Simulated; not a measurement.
# Direct or indirect: TlBr (Pm-3m)

```
Tl Br
1.0
     3.98000    0.00000    0.00000
     0.00000    3.98000    0.00000
     0.00000    0.00000    3.98000
Tl Br
1 1
Direct
  0.00000 0.00000 0.00000
  0.50000 0.50000 0.50000
```

Method: PBEsol, independent particles, without spin-orbit coupling, line width 0.1 eV (Gaussian). The band structure gives a fundamental gap of 1.73 eV. The spectrum of vertical transitions near the edge:

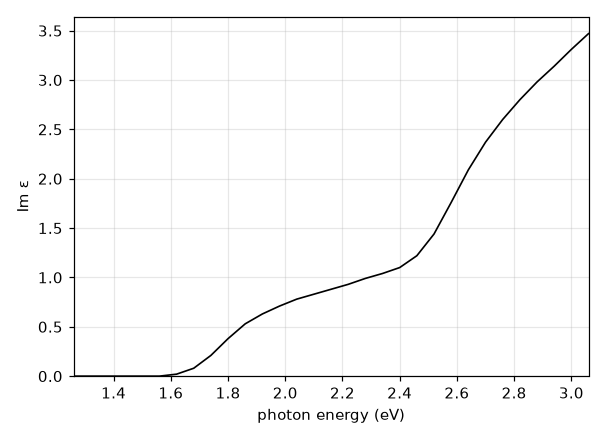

(1) Is the gap direct or indirect, and about where do vertical transitions set in?

Answers

(1) Direct: the band path has its least direct gap at the fundamental one, 1.73 eV, and the curves rise from there. Lines are broadened by 0.1 eV, which spreads the edge.

What the underlying runs cost (PBEsol, TlBr, 2 atoms, k-mesh 6×6×6, cutoff 420 eV), all on 4 threads of Intel Xeon at 2.70GHz, shared host:

| run | dense mesh | wall time |
| --- | --- | --- |
| SCF and bands | – | 1 s |
| SCF and optical response | 6×6×6 | 4.5 s |

[Logs are printed without paths, hosts, clocks, repeated set-up lines and the standing remarks that a program may print on its own settings, such as how far it seeks lower states.]
